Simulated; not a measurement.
# Atoms in BaRh₂P₂

BaRh₂P₂ in the tetragonal space group I4/mmm, a = 3.875 Å and c = 12.479 Å. This is the relaxed structure, by LDA.

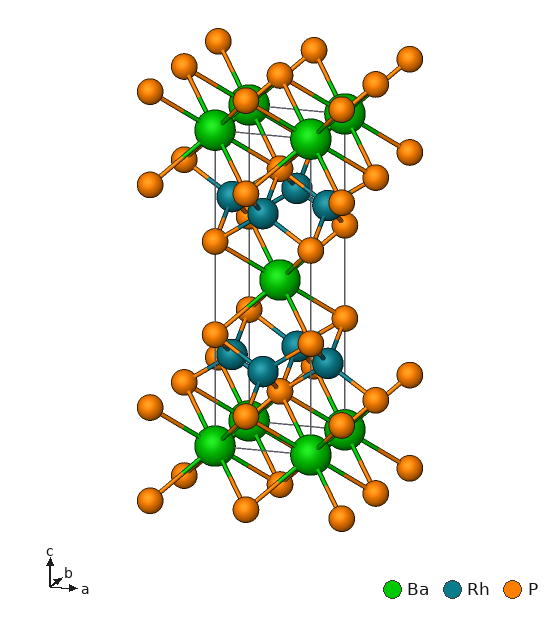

The frame is the conventional cell. Atoms beyond the cell are drawn where they complete the neighbours of those inside.

Around each Ba lie eight P, at the corners of a cube, 3.30 Å away. Each Rh has four P neighbours, 2.32 Å away, at the corners of a tetrahedron. The BaP₈ cubes share faces and edges with one another. The RhP₄ tetrahedra share edges and corners with one another. Each P is bound to four Ba and four Rh. The bonds link all atoms into one three-dimensional net.

With 2 formula units in a cell of 187.4 Å³ the density is 7.18 g/cm³.

Run time: 35 s on 4 threads of Arm Neoverse V1, shared host (cell relaxation, LDA, BaP2Rh2, 5 atoms, k-mesh 10×10×10, cutoff 420 eV).
